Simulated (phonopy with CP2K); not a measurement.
# ZrO₂: zone-centre modes as displacements

ZrO₂ in the tetragonal space group P4₂/nmc, a = 3.555 Å and c = 5.105 Å. The arrows show how the atoms move in one of the vibrations at the zone centre; half a period later all arrows turn round. Modes computed with LDA in CP2K and phonopy from the forces in 1 × 1 × 1 supercells with displaced atoms (6 × 6 × 4 k-points for the unit cell).

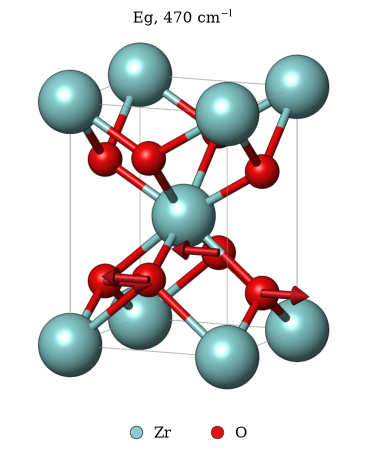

The Eg mode at 470 cm⁻¹ is twofold, so the motion can also point elsewhere; in it O has 99 % of the kinetic energy.

Pure ZrO₂ takes this form only at high temperature.

The run (CP2K, forces on displaced supercells, LDA, ZrO2, 6 atoms, k-mesh 6×6×4, basis DZVP-MOLOPT-SR-GTH, supercell 1×1×1) took 3.3 min on 4 threads of Arm Neoverse V2, shared host.
